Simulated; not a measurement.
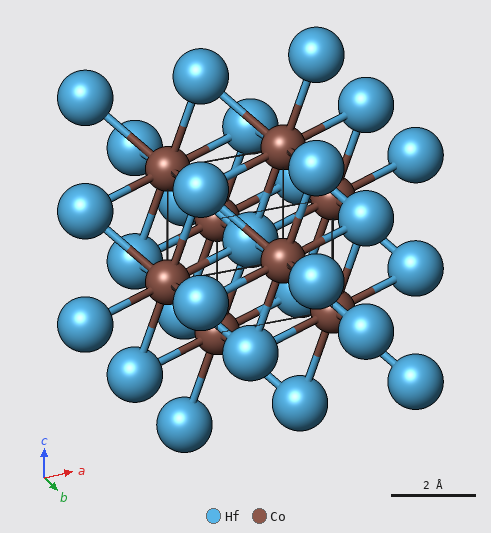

We look at a ball-and-stick model of the crystal from a general direction. The conventional unit cell is outlined; an atom on or near a face, edge or corner is repeated at each equivalent position. Outside the box, the atoms bonded to those within are drawn. Cell: a = 3.009 Å, b = 3.009 Å, c = 3.009 Å, α = 90.00°, β = 90.00°, γ = 90.00°.

The material is HfCo. Symmetry: Pm-3m (No. 221), primitive cubic lattice. In terms of structure types, this is caesium chloride (CsCl, B2) type. The cell has 2 atoms, namely 1 Hf, 1 Co. The coordination shell of Hf holds eight Co in a cubic arrangement at about 2.6 Å. Co is coordinated by eight Hf in a cubic arrangement at about 2.6 Å. Not all metal-metal contacts are counted. The bonds build a three-dimensional framework.

The model was built from a structure as deposited in the Crystallography Open Database. The cell was then strained or its atoms displaced on purpose. It was run through an electronic-structure code as a DFT input.

At this level of theory the cell isn't at rest (compressed, at 31 GPa), so its distances can differ from those at equilibrium, the more so the softer the solid.

Cost: the run behind this (2 atoms in its input) needed 29 s (wall time) on one thread of Arm Neoverse V1, with a peak memory of 0.79 GiB. The command was `dft run input.yaml --threads 1 --pin off --max-ram 3072MiB --backend cpu --events-out ev --progress --plain --runs-dir out`. The host was shared, so the time is rough. The program was a development build.
